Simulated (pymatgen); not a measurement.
# Simulated neutron powder pattern of LaNi₂Ge₂

LaNi₂Ge₂ is tetragonal, space group I4/mmm (No. 139). The neutron powder pattern was calculated from the crystal structure from 0° to 80° for neutrons of 1.909 Å (kinematic theory, the nuclei alone scatter, B factors of 0.5 to 0.8 Å²). Lines under 0.5 % of the strongest are left out.

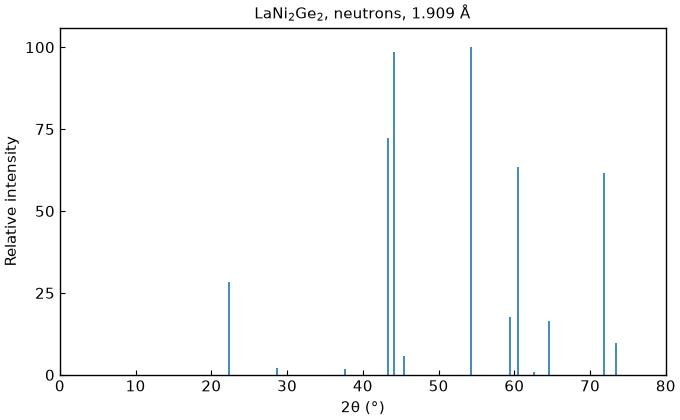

**(200) stands at 54.29° and (002) at 22.28°. What are a and c of this tetragonal cell?** (200) gives a = d√(h² + k²) = 2.092 × 2.000 = 4.18 Å; (002) gives c = 2d = 2 × 4.941 = 9.88 Å.

**What d belongs to the highest line, at 2θ = 54.29°?** d = λ / (2 sin θ) = 1.9090 / (2 × sin 27.145°) = 2.092 Å; the planes are (200).

**Where would the line at 60.44° stand with neutrons of 2.4 Å?** The spacing stays at 1.896 Å, so sin θ = 2.4 / (2 × 1.896) = 0.6329 and 2θ = 78.5°.

The run (pymatgen, neutron powder pattern, LaNi2Ge2) took 1.6 s on 1 thread of Arm Neoverse V1, shared host.
